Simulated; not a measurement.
**LiHf$_{4}$O$_{8}$ (charge +1): single-point calculation**

The run: single-point calculation of LiHf$_{4}$O$_{8}$ (defect cell, 13 atoms in the cell, total charge +1). Method and program: DFT LDA, scalar-relativistic, plane waves, PAW, PAW set soft_1, no spin polarisation.

The structure derives from a Materials Project entry. Figures and captions count atoms from 1; the log counts them from 0 in places.

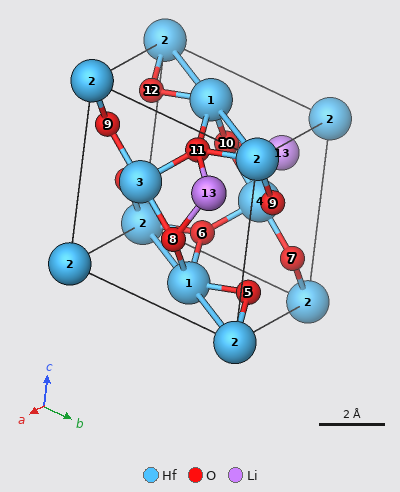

Figure 1. The structure (ball-and-stick view of the cell of the calculation, seen slightly off an axis; atoms are numbered from 1 in the order of the input).

The input:
```yaml
crystal:
  lattice:
    - [0.0, 4.7895697551, 3.1860628362]
    - [0.0, -4.7895697551, 3.1860628362]
    - [4.7895697551, 0.0, -3.1860628362]
  atoms:
    - { symbol: Hf, position: [0.5, 0.5, 0.0] }
    - { symbol: Hf, position: [0.0, 0.0, 0.0] }
    - { symbol: Hf, position: [0.75, 0.25, 0.5] }
    - { symbol: Hf, position: [0.25, 0.75, 0.5] }
    - { symbol: O, position: [0.75, 0.9451105673, 0.1951105673] }
    - { symbol: O, position: [0.25, 0.4451105673, 0.1951105673] }
    - { symbol: O, position: [0.3048894327, 0.0, 0.3048894327] }
    - { symbol: O, position: [0.8048894327, 0.5, 0.3048894327] }
    - { symbol: O, position: [0.6951105673, 0.0, 0.6951105673] }
    - { symbol: O, position: [0.1951105673, 0.5, 0.6951105673] }
    - { symbol: O, position: [0.75, 0.5548894327, 0.8048894327] }
    - { symbol: O, position: [0.25, 0.0548894327, 0.8048894327] }
    - { symbol: Li, position: [0.0416666667, -0.236777234, 0.7215560994] }
total_charge: 1
basis:
  ecutwfc: 420
kpoints:
  mp_grid: { grid: [4, 4, 4] }
hamiltonian:
  xc: lda
  pseudopotentials: { kind: paw, paw: { folder: soft_1 } }
scf:
  occupations: { method: gaussian, width: 0.05 }
output:
  forces: true
  stress: true
  eigenvalues: true
  write_density: true
  write_potential: true
  elf: true
  volumetric_format: npy
```

Hardware: 4 threads of Arm Neoverse N1, 98 GiB of memory available, shared host.

Launched with:
```bash
dft run input.yaml --threads 4 --pin off --max-ram 8192MiB --backend cpu --events-out ev --progress --plain --runs-dir out
```

Log:
```
Warning: [file] the record states the generating functional pbe (its physics header spells it `PBE`), which answers neither for hamiltonian.xc's functional nor for the lda family's — results may be inconsistent (PPs are generated against a specific XC)
Warning: [file] the record states the generating functional pbe (its physics header spells it `PBE`), which answers neither for hamiltonian.xc's functional nor for the lda family's — results may be inconsistent (PPs are generated against a specific XC)
Warning: [file] the record states the generating functional pbe (its physics header spells it `PBE`), which answers neither for hamiltonian.xc's functional nor for the lda family's — results may be inconsistent (PPs are generated against a specific XC)
Engine: dft, aarch64-unknown-linux-gnu
Pseudopotentials: kind: paw
Pseudopotential: Hf, paw, valence charge 26, recommended cutoff 420 eV (normal), [file]
Pseudopotential: O, paw, valence charge 6, recommended cutoff 420 eV (normal), [file]
Pseudopotential: Li, paw, valence charge 3, recommended cutoff 420 eV (normal), [file]
Functional definition: SPW92
  exchange = slater_x
  correlation = pw_c
Crystal: 13 atoms, lattice volume = 146.176 Å³
Basis set: ecut = 420 eV, 2863 PW (Γ)
Bands: 93, of which v1, the nominal top of the filled ones, is band 77 counted from 1 (76 counted from 0)
Symmetry: 2 space group operations
Space group: Cm (ITA 8), of the structure as read, at distance tolerance 5.3e-5 Å
k-points: 24 of 64 (time reversal used)
Non-local potential: Hf, projectors of the file, l = 0: 3, l = 1: 2, l = 2: 2, l = 3: 3
Non-local potential: O, projectors of the file, l = 0: 2, l = 1: 2, l = 2: 1
Non-local potential: Li, projectors of the file, l = 0: 3, l = 1: 2, l = 2: 1
PAW form: soft (Blöchl's): semilocal exchange-correlation on the pseudo side does not see the compensation charge
PAW frozen core: Hf, regenerated for the run's functional, and the local potential with it (the file was generated under x = pbe(κ = 0.804, μ = 0.2195149727645171), c = pbe(β = 0.06672455060314922))
PAW frozen core: O, regenerated for the run's functional, and the local potential with it (the file was generated under x = pbe(κ = 0.804, μ = 0.2195149727645171), c = pbe(β = 0.06672455060314922))
PAW one-centre angular grid: Hf, 590 points (default); XC on 64 Gauss nodes
PAW one-centre angular grid: O, 110 points (default); XC on 64 Gauss nodes
PAW one-centre angular grid: Li, 110 points (default); XC on 64 Gauss nodes
Initial density: superposition of atomic densities (chi_scale 0.1, normalization cell, long waves kept (reshape's long-wave potential 0.01 eV rms))
Initial wavefunctions: pseudopotential atomic-orbital guess
Functional: x = slater, c = lda
SCF iter   1: F=—  HF=-66597.845489 eV  |F-HF|=—  |Δ(HF+E_count)|=         —  Δρ=1.40e-1  dr2=3.12e1  ethr=3.10e-3  ⟨swp⟩=6.0  Hψ=7491  notcnv=0  defer=32
preconditioner: auto → Resta (q_TF=auto, 2.752 Å⁻¹)  ε∞=4.4  [insulator: Δε(μ)=1.039 eV  Ē_g=19.861 eV  σ=0.050 eV  W_gap=1.00  n_scr=54 (ndim 8)  ℏωp=36.9 eV  f_vac=0.000  D(μ)=0.00/eV (n_scr^D=0)  ε∞_Penn≈4.4]
SCF iter   2: F=—  HF=-66589.532219 eV  |F-HF|=—  |Δ(HF+E_count)|=    8.31e0  Δρ=5.82e-2  dr2=6.86e0  ethr=3.10e-3  ⟨swp⟩=3.0  Hψ=4694  notcnv=0  defer=245
SCF iter   3: F=—  HF=-66586.958718 eV  |F-HF|=—  |Δ(HF+E_count)|=    2.57e0  Δρ=2.03e-2  dr2=9.48e-1  ethr=3.10e-3  ⟨swp⟩=3.0  Hψ=3976  notcnv=0  defer=250
SCF iter   4: F=—  HF=-66586.427020 eV  |F-HF|=—  |Δ(HF+E_count)|=   5.32e-1  Δρ=1.11e-2  dr2=1.74e-1  ethr=6.16e-4  ⟨swp⟩=3.1  Hψ=4522  notcnv=0  defer=250
SCF iter   5: F=—  HF=-66586.447731 eV  |F-HF|=—  |Δ(HF+E_count)|=   2.07e-2  Δρ=4.08e-3  dr2=2.13e-2  ethr=1.13e-4  ⟨swp⟩=3.0  Hψ=4064  notcnv=0  defer=250
SCF iter   6: F=—  HF=-66586.439372 eV  |F-HF|=—  |Δ(HF+E_count)|=   8.36e-3  Δρ=1.00e-3  dr2=1.45e-3  ethr=1.38e-5  ⟨swp⟩=2.0  Hψ=3526  notcnv=0  defer=250
SCF iter   7: F=—  HF=-66586.440195 eV  |F-HF|=—  |Δ(HF+E_count)|=   8.23e-4  Δρ=3.66e-4  dr2=2.17e-4  ethr=9.42e-7  ⟨swp⟩=2.0  Hψ=3829  notcnv=0  defer=250
SCF iter   8: F=—  HF=-66586.440119 eV  |F-HF|=—  |Δ(HF+E_count)|=   7.65e-5  Δρ=2.26e-4  dr2=7.13e-5  ethr=1.41e-7  ⟨swp⟩=3.2  Hψ=4239  notcnv=0  defer=250
SCF iter   9: F=—  HF=-66586.440070 eV  |F-HF|=—  |Δ(HF+E_count)|=   4.89e-5  Δρ=6.67e-5  dr2=7.97e-6  ethr=4.63e-8  ⟨swp⟩=2.3  Hψ=3788  notcnv=0  defer=250
SCF iter  10: F=—  HF=-66586.440070 eV  |F-HF|=—  |Δ(HF+E_count)|=   6.55e-9  Δρ=1.68e-5  dr2=3.77e-7  ethr=5.17e-9  ⟨swp⟩=2.3  Hψ=3506  notcnv=0  defer=250
SCF iter  11: F=-66586.440070 eV  HF=-66586.440070 eV  |F-HF|=2.18e-8  |Δ(HF+E_count)|=   8.72e-9  Δρ=4.45e-6  dr2=2.37e-8  ethr=6.49e-11  ⟨swp⟩=19.3  Hψ=21759  notcnv=0
SCF 1 converged in 11 iterations: F = -66586.440070 eV  dr2 = 2.37e-8
  greatest PAW one-centre occupation: 1.002 electrons in one spin orbital (limit 2), on the Li atom at site 12 (counted from 0), in its partial waves of l = 0
```

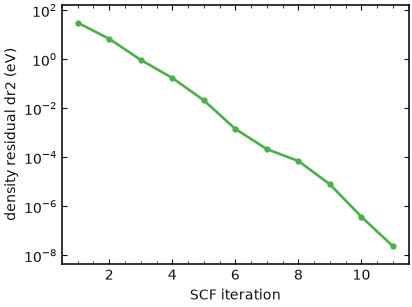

Figure 2. Convergence of the self-consistent field: density residual dr2 against the SCF iteration. The residual falls at every step.

```
SCF converged after 11 iterations
Free energy (F): -66586.440070 eV
Harris-Foulkes:  -66586.440070 eV  (|F-HF|=2.18e-8)
Internal energy: -66586.440070 eV  (E = F + TS)
E sigma→0 (E₀):  -66586.440070 eV
Fermi energy:    13.537529 eV
--- Per-component energies (eV) ---
  E_band       = -397.013743
  E_kinetic    = 2983.008655
  E_local      = -30703.553783  (includes V_loc(G=0)·N_el)
  E_nonlocal   = 732.000460
  E_hartree    = 14502.276011
  E_xc         = -1622.676926
  E_vxc        = -1746.706538  (∫ρ·V_xc dr)
  E_paw        = -31069.651125  (= ΣΔE_a)
  E_vpaw       = -666.323250  (= ΣTr[D̂ρ^β])
  E_aug_tail   = 0.006605  (compensation charges beyond the density's cutoff)
  E_ewald      = -21418.453691
  E_core_change = 10.603724  (= ΣΔE_core)
  E_smearing   = -0.000000  (= −TS)
  E_closure    = 0.000000  (closes the sum)
  E_deformation_potential = 22.137147  (in the stress; not in F)
  Σ components = -66586.440070   (vs F -66586.440070, Δ=0.00e0)
--- Forces (eV/Å), atoms counted from 1 ---
  atom   1  Hf     0.62301711    -0.62301711     0.37095730
  atom   2  Hf     5.61332649    -5.61332649    -1.34060527
  atom   3  Hf    -1.39147740     1.39147740    -2.34282693
  atom   4  Hf    -3.56644986     3.56644986     4.28677035
  atom   5  O     -0.15662577     0.15662577     0.17085858
  atom   6  O     -0.13855837     0.13855837    -0.05047899
  atom   7  O     -0.18443338    -0.00557364    -0.07144481
  atom   8  O      1.03683554    -0.09224328     0.20916176
  atom   9  O      0.00557364     0.18443338    -0.07144481
  atom  10  O      0.09224328    -1.03683554     0.20916176
  atom  11  O     -0.22581509     0.22581509     1.17003523
  atom  12  O      1.14534965    -1.14534965     4.03966015
  atom  13  Li    -2.85302941     2.85302941    -6.57976501
  max |Σ_I F_I| component: 4.36e-5 eV/Å
--- Stress (GPa, compression-positive) ---
       14.607770     -11.946898      -1.391033
      -11.946898      14.607770       1.391033
       -1.391033       1.391033      19.379179
  P = ⅓ Tr σ = 16.1982 GPa (161.982 kbar)
--- Band table (eV; the first three rows and the last of 24) ---
  k-point 0: bands = ["-48.5006", "-48.4368", "-48.2819", "-48.1930", "-33.0576", "-17.7041", "-17.6176", "-17.5627", "-17.3470", "-17.3403", "-17.1436", "-17.1200", "-17.0595", "-16.9896", "-16.9404", "-16.9191", "-16.8564", "-5.7302", "-5.1604", "-4.8120", "-4.5570", "-3.9664", "-3.9130", "-3.6241", "-3.5622", "1.5868", "1.6041", "1.6081", "1.6587", "1.6738", "1.6763", "1.6835", "1.7016", "1.7074", "1.7280", "1.7415", "1.7542", "1.7629", "1.7779", "1.8419", "1.8441", "1.8606", "1.8617", "1.8677", "1.8729", "1.8765", "1.9363", "1.9381", "1.9502", "1.9659", "1.9759", "2.0065", "2.0181", "6.0941", "6.4827", "6.9706", "7.4325", "7.6437", "7.6854", "7.7404", "7.8205", "8.2152", "8.5063", "8.5567", "9.6516", "9.7110", "9.9499", "9.9593", "10.1614", "10.5242", "10.5901", "11.0216", "11.1576", "11.3050", "11.4346", "11.4475", "11.8603", "15.2241", "15.8383", "16.3861", "16.8211", "16.9435", "17.0675", "17.4558", "17.4609", "17.7175", "18.0593", "18.3042", "18.3809", "19.6674", "20.3859", "20.6935", "21.1178"]
  k-point 1: bands = ["-48.5003", "-48.4369", "-48.2818", "-48.1930", "-33.0576", "-17.7137", "-17.6368", "-17.5668", "-17.3226", "-17.3071", "-17.1407", "-17.1041", "-17.0707", "-17.0114", "-16.9551", "-16.9108", "-16.8626", "-5.5249", "-5.1748", "-4.8620", "-4.7567", "-3.8752", "-3.8145", "-3.7231", "-3.6453", "1.5875", "1.6047", "1.6088", "1.6638", "1.6725", "1.6760", "1.6840", "1.6979", "1.7134", "1.7218", "1.7418", "1.7534", "1.7608", "1.7726", "1.8411", "1.8425", "1.8592", "1.8614", "1.8646", "1.8680", "1.8857", "1.9364", "1.9373", "1.9502", "1.9657", "1.9798", "1.9838", "1.9918", "6.5859", "6.8824", "7.1018", "7.2692", "7.4039", "7.6473", "7.9829", "8.1604", "8.2493", "8.6937", "8.7975", "9.4542", "9.6206", "9.7810", "9.8968", "10.1269", "10.3242", "10.4283", "10.4954", "10.7950", "10.8723", "11.1267", "11.1906", "11.6304", "15.3803", "16.0944", "16.2070", "16.3003", "17.2424", "17.3192", "17.7591", "17.9664", "18.0997", "18.2128", "18.5346", "18.9981", "19.2535", "20.8079", "21.1064", "21.2455"]
  k-point 2: bands = ["-48.5001", "-48.4371", "-48.2818", "-48.1931", "-33.0575", "-17.7225", "-17.6550", "-17.5707", "-17.3018", "-17.2283", "-17.1943", "-17.0856", "-17.0686", "-17.0416", "-16.9651", "-16.8995", "-16.8712", "-5.3461", "-5.0104", "-4.9463", "-4.8926", "-4.1327", "-3.9678", "-3.5928", "-3.5363", "1.5884", "1.6056", "1.6093", "1.6710", "1.6728", "1.6784", "1.6857", "1.6863", "1.7131", "1.7308", "1.7373", "1.7497", "1.7594", "1.7627", "1.8402", "1.8414", "1.8608", "1.8615", "1.8656", "1.8674", "1.8721", "1.9344", "1.9371", "1.9501", "1.9620", "1.9662", "1.9813", "1.9912", "6.9438", "7.0733", "7.3052", "7.4463", "7.6866", "7.9141", "8.0016", "8.2894", "8.4557", "8.8011", "9.0134", "9.0956", "9.4537", "9.4728", "9.6259", "9.7338", "10.1007", "10.1244", "10.2401", "10.4737", "10.7325", "10.9108", "11.0632", "11.3163", "15.3095", "15.9248", "16.1264", "16.5101", "17.5742", "18.0005", "18.0957", "18.1411", "18.2052", "18.3477", "18.5393", "18.8361", "20.3628", "20.5191", "21.2484", "21.3900"]
  k-point 23: bands = ["-48.5001", "-48.4371", "-48.2818", "-48.1931", "-33.0576", "-17.7042", "-17.6209", "-17.5717", "-17.3729", "-17.3406", "-17.1354", "-17.1217", "-17.0518", "-16.9778", "-16.9314", "-16.8987", "-16.8776", "-5.4352", "-5.2315", "-4.8637", "-4.5028", "-4.0556", "-3.9534", "-3.6973", "-3.6282", "1.5845", "1.6048", "1.6085", "1.6647", "1.6727", "1.6765", "1.6821", "1.6986", "1.7130", "1.7312", "1.7347", "1.7481", "1.7598", "1.7773", "1.8422", "1.8438", "1.8606", "1.8608", "1.8681", "1.8691", "1.8749", "1.9357", "1.9399", "1.9505", "1.9651", "1.9718", "1.9906", "1.9964", "6.2179", "6.3358", "7.5011", "7.7187", "7.7521", "8.0813", "8.3133", "8.3959", "8.4702", "8.6767", "8.9398", "9.3131", "9.4045", "9.5712", "9.6967", "9.7602", "9.9906", "10.0330", "10.4961", "10.7194", "10.8174", "10.8852", "11.0311", "11.1054", "15.3795", "16.0772", "17.0087", "17.1152", "17.3781", "17.5431", "17.7239", "17.9123", "17.9548", "17.9837", "18.3004", "18.5150", "20.2711", "20.6981", "21.3198", "21.4837"]
```

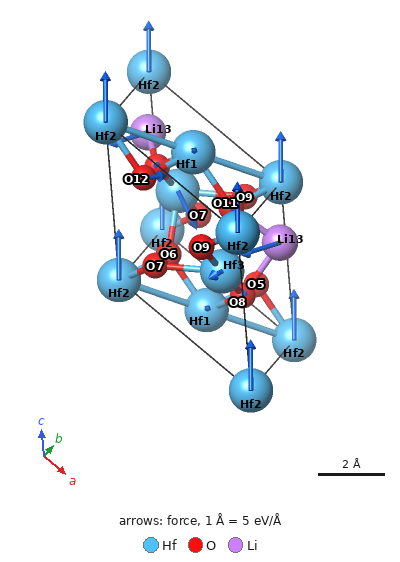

Figure 3. Forces on the atoms as blue arrows (ball-and-stick view of the cell of the calculation, seen slightly off an axis; atoms are numbered from 1 in the order of the input); the smallest are left out. The largest act on Hf2 (8.05 eV/Å); Li13 (7.72 eV/Å); Hf4 (6.62 eV/Å); O12 (4.35 eV/Å), among others. The geometry is not a stationary point of this energy.

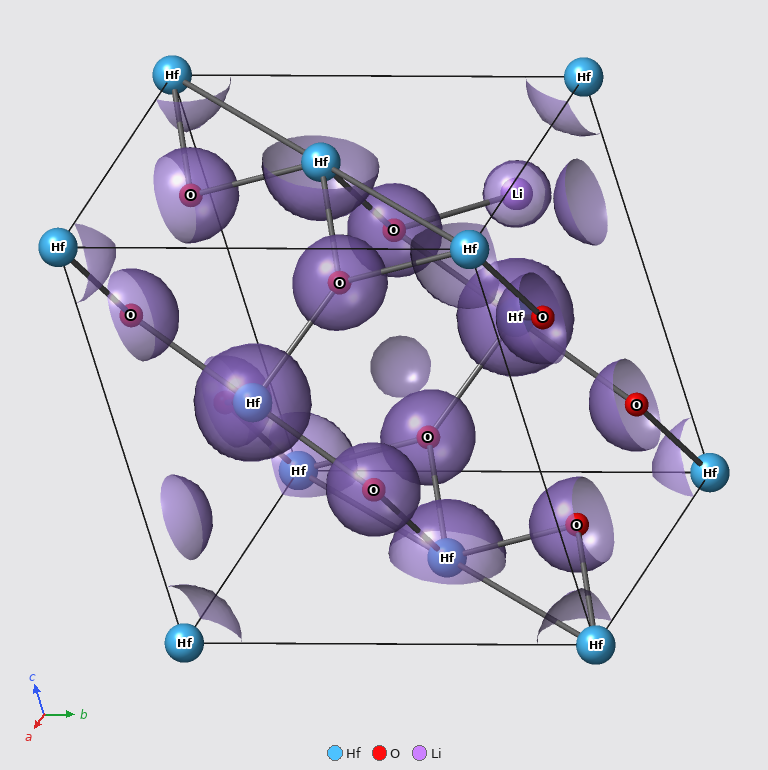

Figure 4. Isosurface of the valence charge density (pseudo) at 1.5 e/Å³ (purple), seen at an oblique angle. Sticks mark near contacts. The outline is the calculation cell. At this value the density breaks into separate islands; it holds about 75 % of the electrons treated as valence (semicore included). It is pinched off along the Li–O (1.44 Å), Hf–O (2.07 Å) and Hf–Hf (3.19 Å) contacts. On the grid the lowest density along these lines, outside the cores, is 1.1 e/Å³ (Li–O, 1.44 Å), 0.71 e/Å³ (Hf–O, 2.07 Å) and 0.24 e/Å³ (Hf–Hf, 3.19 Å). The fields are those of the smooth PAW valence density.

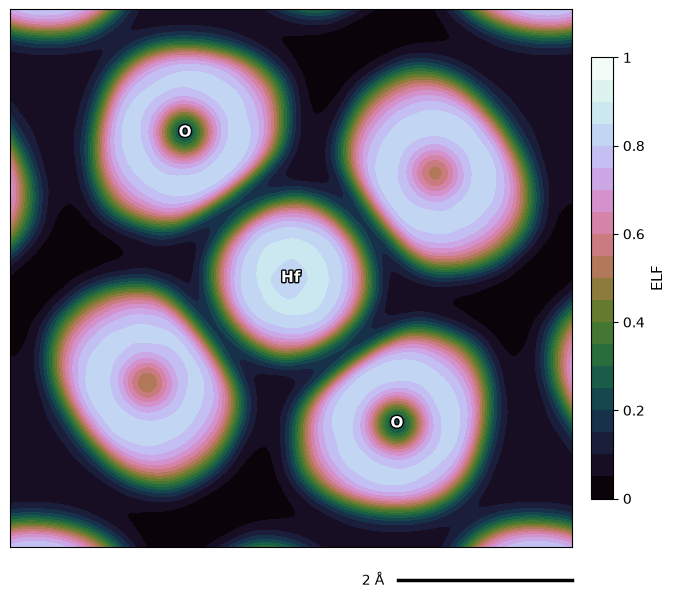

Figure 5. Electron localisation function on the (101̄) plane of the calculation cell. Atoms in the plane: Hf and O. Hf–O (2.07 Å): the ELF peaks at about 0.80 in the valence shell of O, 0.6 Å from its nucleus, and drops to about 0.20 between the two atoms. The strong features right at Hf lie inside the PAW spheres (semicore, d or f shells) and say nothing about bonding.

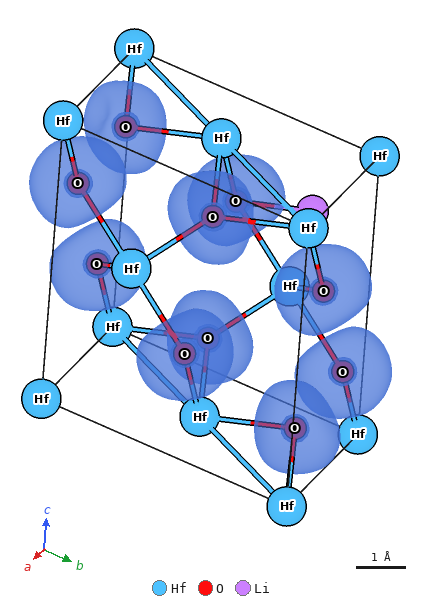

Figure 6. Isosurface of the electron localisation function at 0.6 (blue), seen slightly off an axis. Only the valence region is drawn (cores and ρ < 0.01 e/Å³ removed). Sticks mark near contacts. The outline is the calculation cell. Values along the shortest contacts: Li–O (1.44 Å): the ELF is about 0.65 at the midpoint. Hf–O (2.07 Å): the ELF peaks at about 0.80 in the valence shell of O, 0.6 Å from its nucleus, and drops to about 0.20 between the two atoms.

Summary:

```tsv
quantity	value
outcome	converged
electrons treated	154
free energy	−66586.4401 eV
Fermi energy	13.538 eV
gap on the k-point mesh	3.35 eV
pressure	16.20 GPa
largest force (length of the vector)	8.051 eV/Å
wall time	30 s (CPU time 1.9 min)
peak memory	0.67 GiB
```

Notes:

Warnings of the run: the PAW datasets were made with another functional. Spin–orbit coupling is left out, which matters for Hf.
